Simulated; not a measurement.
# Quasiparticle gap of WS2 (layers cut from the bulk crystal)

Wanted: the fundamental gap of WS2 (layers cut from the bulk crystal) with a many-body correction, and what it costs.

Method: PBE, then G0W0 on it, plane waves, PAW.

## 1. The structure

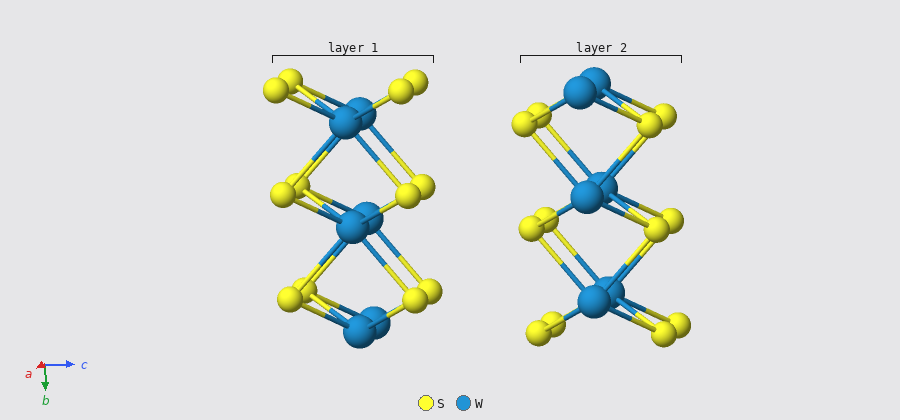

The starting structure, seen from the side, with the c axis across the page (sulfur yellow, tungsten blue). 2×3×1 cells are drawn.

The cell holds 6 atoms: 4 S and 2 W. Cell: a = 3.157 Å, b = 3.157 Å, c = 41.700 Å, α = 90.0°, β = 90.0°, γ = 120.0°. It derives from WS2. Regions: layer 1, 3 atoms (2 S and 1 W); layer 2, 3 atoms (2 S and 1 W). Vacuum lies along c.

The structure was relaxed with PBE-D3(BJ). The runs that relaxed it are not among those shown. Spin-orbit coupling is left out unless a step names it. The Coulomb interaction is cut off across the vacuum.

## 2. Bands along the symmetry lines

The cheap functional maps the bands first; the places of the edges decide which points the dearer methods must see.

This step: DFT, PBE, plane waves, PAW; PAW set soft_1.

Contents of input.yaml:

```yaml
crystal:
  lattice:
    - [3.1571023011, 0.0, 0.0]
    - [-1.5785511505, 2.7341307951, 0.0]
    - [0.0, 0.0, 41.7]
  atoms:
    - { symbol: S, position: [0.6666666667, 0.3333333333, 0.3892577191] }
    - { symbol: W, position: [0.3333333333, 0.6666666667, 0.4270625379] }
    - { symbol: S, position: [0.6666666667, 0.3333333333, 0.4648236041] }
    - { symbol: S, position: [0.3333333333, 0.6666666667, 0.5351763959] }
    - { symbol: W, position: [0.6666666667, 0.3333333333, 0.5729374621] }
    - { symbol: S, position: [0.3333333333, 0.6666666667, 0.6107422809] }
  periodic: [true, true, false]
kpoints:
  mp_grid: { grid: [9, 9, 1] }
  band_path:
    path:
      - [0, 0, 0]
      - [0.5, 0, 0]
      - [0.3333333333333, 0.3333333333333, 0]
      - [0, 0, 0]
    npoints: 10
hamiltonian:
  xc: pbe
  pseudopotentials: { kind: paw, paw: { folder: soft_1 } }
scf:
  occupations: { method: fermi_dirac, width: 0.02 }
  n_extra_bands: 6
output:
  eigenvalues: true
  write_density: true
  write_potential: true
  elf: true
  volumetric_format: npy
```

Launch:

```sh
dft run input.yaml --threads 2 --pin off --max-ram 73728MiB --backend cuda --events-out ev --progress --plain --runs-dir out --devices 1 --max-vram 13GiB
```

Numbers of over 12 decimals in the logs are rounded to 6 here.

The program printed:

```text
scf.n_extra_bands = 6 over 26 filled bands (N_el = 52.0): the run solves 32 bands
GPUs: using 1 of 1 available (devices: 1).
Engine: dft, x86_64-unknown-linux-gnu
Pseudopotentials: kind: paw
Pseudopotential: S, paw, valence charge 6, recommended cutoff 420 eV (normal), soft_1/S.paw
Pseudopotential: W, paw, valence charge 14, recommended cutoff 420 eV (normal), soft_1/W.paw
Functional definition: PBE
  parameter kappa = 0.804
  parameter beta = 0.066725
  exchange = pbe_x(kappa = kappa, mu = beta*pi^2/3)
  correlation = pbe_c(beta = beta)
device memory: the entry about to start is reckoned to put 3.0 GiB on a device that reports 38.9 GiB free (of which the cap on the GPU budget leaves the run 13.0 GiB)
GPU FFT provider: cuFFT
GPU libraries: cuBLAS 13.8.2, cuFFT 12.4.0, cuSOLVER 12.3.4
Crystal: 6 atoms, lattice volume = 359.952 Å³
Basis set: ecut = 420 eV, 6919 PW (Γ)
Bands: 32, of which v1, the nominal top of the filled ones, is band 26 counted from 1 (25 counted from 0)
Symmetry: 12 space group operations
Space group: P-3m1 (ITA 164), of the structure as read, at distance tolerance 7.1e-5 Å
k-points: 12 of 81
Non-local potential: S, projectors of the file, l = 0: 2, l = 1: 2, l = 2: 1
Non-local potential: W, projectors of the file, l = 0: 3, l = 1: 2, l = 2: 2, l = 3: 1
PAW form: soft (Blöchl's): semilocal exchange-correlation on the pseudo side does not see the compensation charge
PAW one-centre angular grid: S, 110 points (default); XC on 64 Gauss nodes
PAW one-centre angular grid: W, 590 points (default); XC on 64 Gauss nodes
Initial density: superposition of atomic densities (neutral atoms: chi_scale 0, normalization atom)
Initial wavefunctions: pseudopotential atomic-orbital guess
GPU buffer pool allocated for 165888 grid points (all kernels)
GPU transforms: local potential and band sums: pruned to the plane-wave sphere, on 24×24×288
Functional: x = pbe(κ = 0.804, μ = 0.219515), c = pbe(β = 0.066725)
SCF iter   1: F=—  HF=-24385.791093 eV  |F-HF|=—  |Δ(HF+E_count)|=         —  Δρ=2.55e-2  dr2=2.65e0  ethr=3.10e-3  ⟨swp⟩=16.4  Hψ=3284  notcnv=0
preconditioner: auto → Resta (q_TF=auto, 1.976 Å⁻¹)  ε∞=2.8  [insulator: Δε(μ)=1.443 eV  Ē_g=8.745 eV  σ=0.020 eV  W_gap=1.00  n_scr=26 (ndim 8)  ℏωp=11.7 eV  f_vac=0.687  D(μ)=0.00/eV (n_scr^D=0)  ε∞_Penn≈2.8  vacuum switching on, ρ_ref=5.5e-3 e/Å³]
SCF iter   2: F=—  HF=-24385.088144 eV  |F-HF|=—  |Δ(HF+E_count)|=   7.03e-1  Δρ=1.08e-2  dr2=6.13e-1  ethr=3.10e-3  ⟨swp⟩=4.2  Hψ=1081  notcnv=0
SCF iter   3: F=—  HF=-24385.014275 eV  |F-HF|=—  |Δ(HF+E_count)|=   7.39e-2  Δρ=6.41e-3  dr2=2.08e-1  ethr=1.18e-3  ⟨swp⟩=4.1  Hψ=827  notcnv=0
SCF iter   4: F=—  HF=-24384.980360 eV  |F-HF|=—  |Δ(HF+E_count)|=   3.39e-2  Δρ=1.89e-3  dr2=8.83e-3  ethr=4.00e-4  ⟨swp⟩=3.8  Hψ=893  notcnv=0
SCF iter   5: F=—  HF=-24384.981530 eV  |F-HF|=—  |Δ(HF+E_count)|=   1.17e-3  Δρ=4.47e-4  dr2=1.36e-3  ethr=1.70e-5  ⟨swp⟩=3.2  Hψ=966  notcnv=0
SCF iter   6: F=—  HF=-24384.981541 eV  |F-HF|=—  |Δ(HF+E_count)|=   1.10e-5  Δρ=1.55e-4  dr2=6.76e-4  ethr=2.61e-6  ⟨swp⟩=3.7  Hψ=867  notcnv=0
SCF iter   7: F=—  HF=-24384.981575 eV  |F-HF|=—  |Δ(HF+E_count)|=   3.39e-5  Δρ=1.02e-4  dr2=1.85e-4  ethr=1.30e-6  ⟨swp⟩=3.2  Hψ=653  notcnv=0
SCF iter   8: F=—  HF=-24384.981331 eV  |F-HF|=—  |Δ(HF+E_count)|=   2.44e-4  Δρ=4.46e-5  dr2=3.25e-5  ethr=3.55e-7  ⟨swp⟩=1.8  Hψ=488  notcnv=0
SCF iter   9: F=—  HF=-24384.981702 eV  |F-HF|=—  |Δ(HF+E_count)|=   3.71e-4  Δρ=7.37e-6  dr2=1.02e-6  ethr=6.25e-8  ⟨swp⟩=3.1  Hψ=683  notcnv=0
SCF iter  10: F=-24384.981702 eV  HF=-24384.981702 eV  |F-HF|=6.35e-8  |Δ(HF+E_count)|=   1.50e-8  Δρ=2.01e-6  dr2=8.34e-8  ethr=1.92e-10  ⟨swp⟩=5.5  Hψ=2031  notcnv=0
SCF 1 converged in 10 iterations: F = -24384.981702 eV  dr2 = 8.34e-8
  greatest PAW one-centre occupation: 0.999 electrons in one spin orbital (limit 2), on the W atom at site 4 (counted from 0), in its partial waves of l = 0
device memory: the entry about to start is reckoned to put 2.7 GiB on a device that reports 38.3 GiB free (of which the cap on the GPU budget leaves the run 13.0 GiB)
NSCF: frozen V_eff on 31 k-points
WARN: The output density's exchange-correlation potential varies sharply where the density is thin. Do not read a vacuum level from v_tot or v_xc, or from such a field of the output density. On a cell that repeats whose density bears no net charge and no dipole along the vacuum's axis use v_es (v_loc + v_h of the components); under efield.dipole_correction with no amplitude use v_es + v_field, which holds any externa [...]
SCF converged after 10 iterations
Free energy (F): -24384.981702 eV
Harris-Foulkes:  -24384.981702 eV  (|F-HF|=6.35e-8)
Internal energy: -24384.981702 eV  (E = F + TS)
E sigma→0 (E₀):  -24384.981702 eV
Fermi energy:    -4.565905 eV
--- Per-component energies (eV) ---
  E_band       = -1244.911046
  E_kinetic    = 1269.301423
  E_local      = -191946.070577  (includes V_loc(G=0)·N_el)
  E_nonlocal   = 87.687473
  E_hartree    = 95250.994799
  E_xc         = -892.229369
  E_vxc        = -795.319687  (∫ρ·V_xc dr)
  E_paw        = -19589.426267  (= ΣΔE_a)
  E_vpaw       = -362.554346  (= ΣTr[D̂ρ^β])
  E_aug_tail   = 0.000309  (compensation charges beyond the density's cutoff)
  E_ewald      = 91434.760507
  E_smearing   = -0.000000  (= −TS)
  E_closure    = 0.000000  (closes the sum)
  Σ components = -24384.981702   (vs F -24384.981702, Δ=0.00e0)
--- Band table (eV; the first three rows and the last of 12) ---
  k-point 0: bands = [... 22 lower, -7.2440, -7.2440, -6.0147, -5.2662, -2.7681, -2.7681, -2.7502, -2.7502, ... 2 higher]
  k-point 1: bands = [... 22 lower, -7.2043, -6.8469, -6.0608, -5.5699, -3.0839, -2.9688, -2.8912, -2.8677, ... 2 higher]
  k-point 2: bands = [... 22 lower, -7.4625, -7.0667, -6.4532, -6.3817, -3.5728, -3.1523, -3.1464, -3.0071, ... 2 higher]
  k-point 11: bands = [... 22 lower, -8.0860, -8.0860, -5.7589, -5.6389, -3.7599, -3.7599, -2.7652, -2.0900, ... 2 higher]
```

The job ended after 6.2 s (1 × NVIDIA H100 80GB HBM3 (shared by 6 runs) with 2 threads of AMD EPYC 7R13 (Zen 3), shared host; peak memory 1 GiB).

This step gave:

| Item | Value |
| --- | --- |
| filled bands | 26 |
| gap | 1.354 eV |
| valence top at | Γ |
| conduction bottom at | k = (0.167, 0.167, 0.000) |
| least direct gap | 1.879 eV |
| cell height | 41.70 Å |
| thickness between outer atoms | 9.236 Å |
| ionisation potential (top face) | 5.266 eV |
| electron affinity (top face) | 3.912 eV |

The gap is indirect, with the least direct gap 0.52 eV higher.

Electronic bands along the path, in eV, zero at the top of the highest nominally filled band:

| point | band 23 | band 24 | band 25 | band 26 | band 27 | band 28 | band 29 | band 30 |
| --- | --- | --- | --- | --- | --- | --- | --- | --- |
| Γ | -1.98 | -1.98 | -0.75 | 0.00 | 2.50 | 2.50 | 2.52 | 2.52 |
| M | -1.71 | -1.59 | -1.44 | -1.34 | 2.53 | 2.55 | 2.88 | 3.04 |
| K | -2.82 | -2.82 | -0.49 | -0.37 | 1.51 | 1.51 | 2.50 | 3.18 |
| Γ | -1.98 | -1.98 | -0.75 | 0.00 | 2.50 | 2.50 | 2.52 | 2.52 |

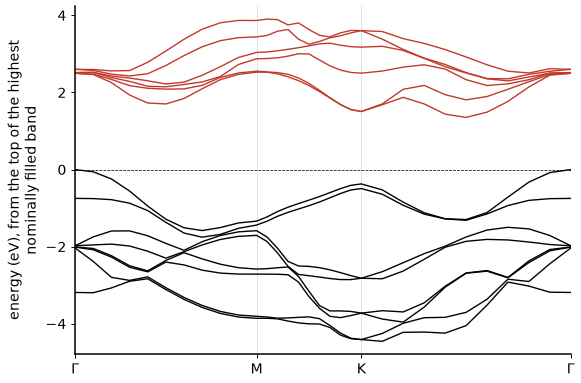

Electronic bands along the path; lines of filled and empty bands in two colours.

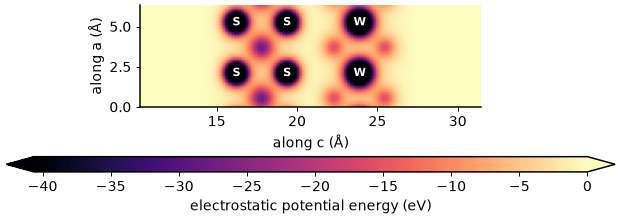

Electrostatic potential energy in the ca plane at fractional y = 0.333, with atoms of S and W within 0.2 Å of it. With pseudopotentials it is smooth inside the atoms' cores, unlike the true potential. The far vacuum is left out of the map.

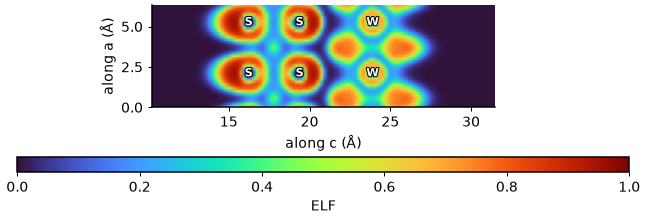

ELF in the ca plane at fractional y = 0.333, with atoms of S and W within 0.2 Å of it. It is the smooth field of the valence electrons, not physical close to the nuclei. The far vacuum is left out of the map.

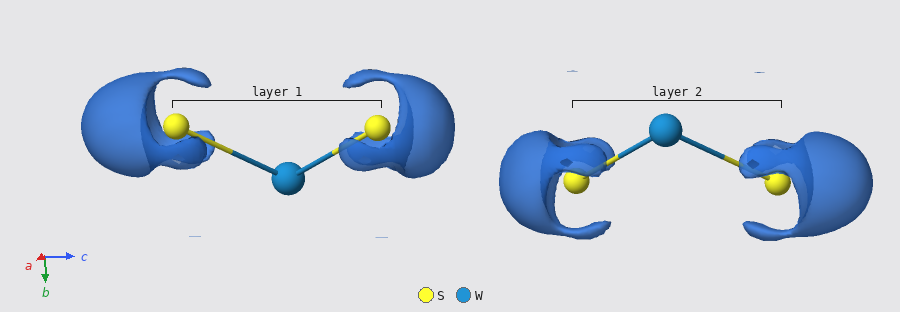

Surface of ELF = 0.85.

## 3. G0W0 on the 9×9×1 mesh

Now the one-shot GW correction: screening in the RPA, then the self-energy of the levels asked for. This step takes PAW set soft_1 files.

This step: G0W0 on PBE, plane waves, PAW; PAW set soft_1.

input.yaml, the sections that differ from step 2:

```yaml
kpoints:
  mp_grid: { grid: [9, 9, 1] }
scf:
  occupations: { method: fixed }
  convergence: { dr2_threshold: 1.0e-10 }
gw:
  n_empty_bands: 478
  ecut_chi: 70.0
  qp_bands: [v2, c2]
  qp_kpoints: band_edges
  screening: { model: contour_deformation }
# crystal, hamiltonian: as in step 2
# output: removed
```

The program printed:

```text
GPUs: using 1 of 1 available (devices: 1).
[...]
GPU FFT provider: cuFFT
GPU libraries: cuBLAS 13.8.2, cuFFT 12.4.0, cuSOLVER 12.3.4
Crystal: 6 atoms, lattice volume = 359.952 Å³
Basis set: ecut = 420 eV, 6919 PW (Γ)
Bands: 32, of which v1, the nominal top of the filled ones, is band 26 counted from 1 (25 counted from 0)
Symmetry: 12 space group operations
[...]
k-points: 12 of 81
[...]
GPU buffer pool allocated for 165888 grid points (all kernels)
[...]
SCF iter   1: F=—  HF=-24385.790705 eV  |F-HF|=—  |Δ(HF+E_count)|=         —  Δρ=2.55e-2  dr2=2.64e0  ethr=3.10e-3  ⟨swp⟩=7.4  Hψ=2429  notcnv=0  defer=31
[...]
SCF iter  14: F=-24384.981702 eV  HF=-24384.981702 eV  |F-HF|=2.04e-10  |Δ(HF+E_count)|=  6.55e-11  Δρ=2.40e-8  dr2=3.23e-12  ethr=1.00e-12  ⟨swp⟩=12.9  Hψ=2086  notcnv=0
SCF 1 converged in 14 iterations: F = -24384.981702 eV  dr2 = 3.23e-12
[...]
NSCF: frozen V_eff on 12 k-points, pencils in batches of 32, up to order 128
the band table was solved once the SCF had ended and its energy, with any forces and stress, was formed, with the checks that follow a solve (2329 applications of the Hamiltonian). They found nothing against the state; the energy, forces and stress were not computed again (output.eigenvalues in the input reference)
[...]
NSCF: frozen V_eff on 12 k-points
G₀W₀ screening: q 1/12
[... further progress lines ...]
[...]
SCF converged after 14 iterations
Free energy (F): -24384.981702 eV
[...]
Internal energy: -24384.981702 eV  (E = F + TS)
E sigma→0 (E₀):  -24384.981702 eV
Fermi energy:    -5.266244 eV
[...]
--- Band table (eV; the first three rows and the last of 12) ---
  k-point 0: bands = [... 22 lower, -7.2440, -7.2440, -6.0147, -5.2662, -2.7681, -2.7681, -2.7502, -2.7502, ... 2 higher]
  k-point 1: bands = [... 22 lower, -7.2043, -6.8469, -6.0607, -5.5699, -3.0839, -2.9688, -2.8912, -2.8677, ... 2 higher]
  k-point 2: bands = [... 22 lower, -7.4625, -7.0667, -6.4532, -6.3817, -3.5728, -3.1523, -3.1464, -3.0071, ... 2 higher]
  k-point 11: bands = [... 22 lower, -8.0860, -8.0860, -5.7589, -5.6388, -3.7598, -3.7598, -2.7651, -2.0899, ... 2 higher]
--- G₀W₀: contour deformation, 7 samples at zero and on the imaginary axis and 2 off it, 81 q-points, 478 empty bands' worth ---
  eigenvalues of the whole cell's RPA ε∞ on this k-mesh (on a slab, of 1 + 4πα/V) = 1.2414, 4.7495, 4.7495; static W/v taken at q = 0 is 0.384884
  gw.qp_kpoints: band_edges: 9 of 12 stored k-points solved, in 1 pass; an edge of the gap read off the rows below is read off those points alone
    valence top: of the k-points left out ik 8 came nearest to being solved in a further pass, in band 26 (counted from 1, as in the quasiparticle table): it holds the edge there only if its correction is more favourable than any solved in that band by at least 0.943 eV; those differ by 0.084 eV
    conduction bottom: of the k-points left out ik 3 came nearest to being solved in a further pass, in band 27 (counted from 1, as in the quasiparticle table): it holds the edge there only if its correction is more favourable than any solved in that band by at least 0.542 eV; those differ by 0.160 eV
    ik  band        ε_KS         Σx   Σc(E_QP)       V_xc       Z   E_QP_lin       E_QP  E_QP is
     0    25     -6.0147   -18.2272     1.0452   -17.0117  0.7451    -6.1855    -6.1850  root
     0    26     -5.2662   -19.1057     0.7730   -18.2602  0.7503    -5.3387    -5.3386  root
     0    27     -2.7681   -13.7989    -3.9036   -18.3712  0.7476    -2.0891    -2.0995  root
     0    28     -2.7681   -13.7989    -3.9036   -18.3712  0.7476    -2.0891    -2.0995  root
     1    25     -6.0607   -18.5579     1.0904   -17.3122  0.7443    -6.2164    -6.2160  root
     1    26     -5.5699   -19.1536     0.9218   -18.1476  0.7486    -5.6541    -5.6540  root
     1    27     -3.0839   -13.4266    -3.6886   -17.6938  0.7443    -2.4976    -2.5053  root
     1    28     -2.9688   -13.4593    -3.7605   -17.8271  0.7441    -2.3527    -2.3615  root
     2    25     -6.4532   -18.9719     1.2762   -17.5553  0.7404    -6.5940    -6.5936  root
     2    26     -6.3817   -19.0508     1.2523   -17.6679  0.7419    -6.5126    -6.5123  root
     2    27     -3.5728   -13.0899    -3.6092   -17.2229  0.7531    -3.0436    -3.0491  root
     2    28     -3.1523   -13.3719    -3.7450   -17.6844  0.7469    -2.5773    -2.5848  root
     5    25     -6.2680   -19.0531     1.2096   -17.7070  0.7418    -6.4048    -6.4045  root
     5    26     -6.1219   -19.1858     1.1485   -17.9287  0.7443    -6.2306    -6.2303  root
     5    27     -3.6035   -13.1533    -3.5089   -17.1930  0.7528    -3.0672    -3.0727  root
     5    28     -3.2472   -13.4693    -3.6738   -17.7282  0.7475    -2.6546    -2.6621  root
     6    25     -6.6448   -19.3767     1.4189   -17.8248  0.7386    -6.7783    -6.7779  root
     6    26     -6.6009   -19.4243     1.3894   -17.9059  0.7389    -6.7302    -6.7298  root
     6    27     -3.8154   -13.2894    -3.5159   -17.3238  0.7557    -3.2920    -3.2969  root
     6    28     -3.3867   -13.7680    -3.7179   -18.0657  0.7489    -2.7998    -2.8070  root
     7    25     -6.5371   -18.8797     1.4551   -17.2499  0.7440    -6.7124    -6.7118  root
     7    26     -6.4611   -19.0727     1.3906   -17.5264  0.7441    -6.6172    -6.6168  root
     7    27     -3.3382   -14.1765    -3.8302   -18.5670  0.7489    -2.7712    -2.7779  root
     7    28     -2.9892   -14.7871    -3.9611   -19.3511  0.7415    -2.3774    -2.3864  root
     9    25     -6.4735   -19.2569     1.2673   -17.8662  0.7413    -6.5972    -6.5969  root
     9    26     -6.4521   -19.3033     1.2807   -17.9025  0.7417    -6.5724    -6.5722  root
     9    27     -3.6594   -13.4772    -3.5436   -17.5293  0.7556    -3.1460    -3.1509  root
     9    28     -3.1496   -13.8145    -3.7056   -18.0762  0.7478    -2.5865    -2.5935  root
    10    25     -6.1363   -18.6455     0.9295   -17.5886  0.7478    -6.2639    -6.2636  root
    10    26     -6.0208   -18.9098     0.8855   -17.9209  0.7483    -6.1243    -6.1241  root
    10    27     -3.3293   -15.5496    -3.7032   -19.8372  0.7451    -2.7376    -2.7449  root
    10    28     -3.2173   -15.8269    -3.7549   -20.1848  0.7431    -2.6062    -2.6144  root
    11    25     -5.7589   -18.6476     0.6023   -17.9458  0.7510    -5.8585    -5.8583  root
    11    26     -5.6388   -18.9187     0.5571   -18.2900  0.7510    -5.7104    -5.7104  root
    11    27     -3.7598   -15.8446    -3.4748   -19.9125  0.7512    -3.1603    -3.1667  root
    11    28     -3.7598   -15.8446    -3.4748   -19.9125  0.7512    -3.1603    -3.1667  root
```

It took 58 s on 1 × NVIDIA H100 80GB HBM3 (shared by 6 runs) with 2 threads; peak memory 2.4 GiB.

This step gave:

| Item | Value |
| --- | --- |
| bands summed | 504 |
| plane waves in the screening matrix | 477 |
| q-points in the mesh | 81 |
| G0W0 gap on the mesh | 2.042 eV |
| k of the valence top | 0, 0, 0 |
| k of the conduction bottom | 0.1111, 0.2222, 0 |
| starting gap on the mesh | 1.451 eV |
| Z at the valence top | 0.7503 |
| Z at the conduction bottom | 0.7557 |
| least direct G0W0 gap on the computed points | 2.544 eV |

The gap on the mesh goes from 1.45 eV to 2.04 eV, a correction of +0.59 eV. Between the two edge states, bare exchange in place of the xc potential would open the gap by 4.88 eV, and correlation takes back 4.29 eV. The start differs from the 1.35 eV found before because this mesh misses an edge.

Limits: finite bands, cutoff and mesh; coarse mesh for a sheet; no spin-orbit coupling. v1 is the top filled band, c1 the lowest empty one. Levels before and after the correction, in eV, zero at the valence-band top of each column:

|  | conduction bottom | valence top |
| --- | --- | --- |
| Kohn-Sham | 1.45 | 0.00 |
| G0W0 | 2.04 | 0.00 |

|  | level | occupation | energy (eV) |
| --- | --- | --- | --- |
| Kohn-Sham | Γ v2 | 2 | -0.748 |
| Kohn-Sham | Γ v1 | 2 | 0.000 |
| Kohn-Sham | Γ c1-c2 | 0 | 2.498 |
| Kohn-Sham | (0.111 0.222 0) v2 | 2 | -1.379 |
| Kohn-Sham | (0.111 0.222 0) v1 | 2 | -1.335 |
| Kohn-Sham | (0.111 0.222 0) c1 | 0 | 1.451 |
| Kohn-Sham | (0.111 0.222 0) c2 | 0 | 1.880 |
| G0W0 | Γ v2 | 2 | -0.846 |
| G0W0 | Γ v1 | 2 | 0.000 |
| G0W0 | Γ c1-c2 | 0 | 3.239 |
| G0W0 | (0.111 0.222 0) v2 | 2 | -1.439 |
| G0W0 | (0.111 0.222 0) v1 | 2 | -1.391 |
| G0W0 | (0.111 0.222 0) c1 | 0 | 2.042 |
| G0W0 | (0.111 0.222 0) c2 | 0 | 2.532 |

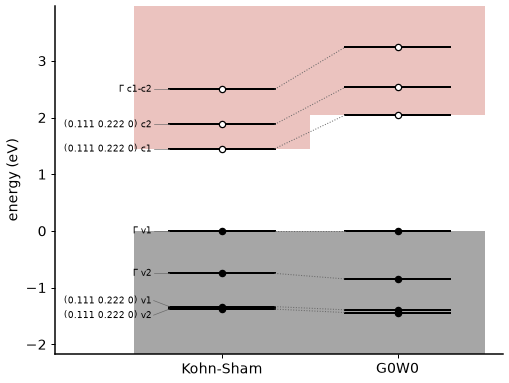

Levels before and after the correction. Shaded: valence and conduction bands. Filled marks are occupied levels, open marks empty ones.

(Continued in part 2 of 2.)

[Paths, hosts, dates, memory and timing lines, banners, echoed tables and standing remarks are left out of the program output.]

[Logs are printed without paths, hosts, clocks, repeated set-up lines and the standing remarks that a program may print on its own settings, such as how far it seeks lower states.]

[Runs of the session that timed out or met a known fault of the program may be left out.]

[Cells called generated may have been cut or substituted from an entry of the Crystallography Open Database or the Materials Project.]

[Hosts, paths, dates, database ids (printed as entryN), source tags and the programs' standing remarks are cut or masked in the printed files.]
